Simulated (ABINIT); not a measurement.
MgO (Fm-3m), treated twice.

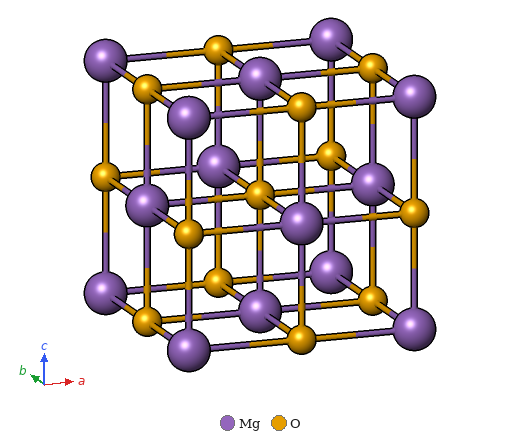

The structure (magnesium purple, oxygen orange). Some periodic images of atoms are drawn too.

```xyz
2
Lattice="0.0000 2.0970 2.0970 2.0970 0.0000 2.0970 2.0970 2.0970 0.0000" Properties=species:S:1:pos:R:3 pbc="T T T"
Mg    0.0000    0.0000    0.0000
O     2.0970    2.0970    2.0970
```

The cell and positions are those that the Materials Project relaxed with its own functionals (PBE, PBE+U or r2SCAN), kept fixed.

The first (ABINIT, G0W0 on PBE, norm-conserving files, 6×6×6 mesh, 92 bands, screening to 217.7 eV, Godby-Needs plasmon pole) moved the gap on the mesh from 4.89 eV to 7.19 eV.

Question: What gap does the second give (ABINIT, QSGW on PBE, norm-conserving files, 6×6×6 mesh, 92 bands, screening to 217.7 eV, Godby-Needs plasmon pole, carried to self-consistency)?

8.52 eV, that is +1.32 eV from the first. Updating levels and orbitals weakens the screening, and without vertex terms the gap overshoots.

In the updated screening the q = 0 part is built from Kohn-Sham bands under a rigid shift, the other q from the quasiparticle levels.

Wall times in the study that this comes from, which may hold more runs than are used here (ABINIT, PBE, MgO, 2 atoms, cutoff 38 Ha), all on 8 MPI ranks of Arm Neoverse N1, shared host:

| run | k-mesh | bands | screening cutoff | frequencies | runs | wall time |
| --- | --- | --- | --- | --- | --- | --- |
| SCF | 8×8×8 | – | – | – | 1 | 4.7 s |
| states at fixed density | 6×6×6 | 100 | – | – | 1 | 15 s |
| screening | 6×6×6 | 92 | 8 Ha | plasmon pole | 1 | 69 s |
| G0W0 self-energy | 6×6×6 | 92 | 8 Ha | plasmon pole | 1 | 5.2 s |
| QSGW self-energy, one cycle | 6×6×6 | 92 | 8 Ha | plasmon pole | 8 | 8 to 12 min each |
| screening, one cycle | 6×6×6 | 92 | 8 Ha | plasmon pole | 14 | 4.3 s to 1.9 min each |

Each time is that of one step. Some steps read the files of earlier runs, which need not all be listed here.

[Paths, hosts, dates, memory and timing lines, banners, echoed tables and standing remarks are left out of the program output.]

[Logs are printed without paths, hosts, clocks, repeated set-up lines and the standing remarks that a program may print on its own settings, such as how far it seeks lower states.]

[Runs of the session that timed out or met a known fault of the program may be left out.]

[Hosts, paths, dates, database ids (printed as entryN), source tags and the programs' standing remarks are cut or masked in the printed files.]

[G0W0 gaps are taken among the corrected bands and points alone; a level outside them can change the order at an edge.]

[Where the unnamed code stands beside ABINIT at settings called matched, ABINIT's density can come from a denser mesh and the files from another edition; pairs whose starting gaps differed by over 0.03 eV were left out, so agreement reads better than it is.]
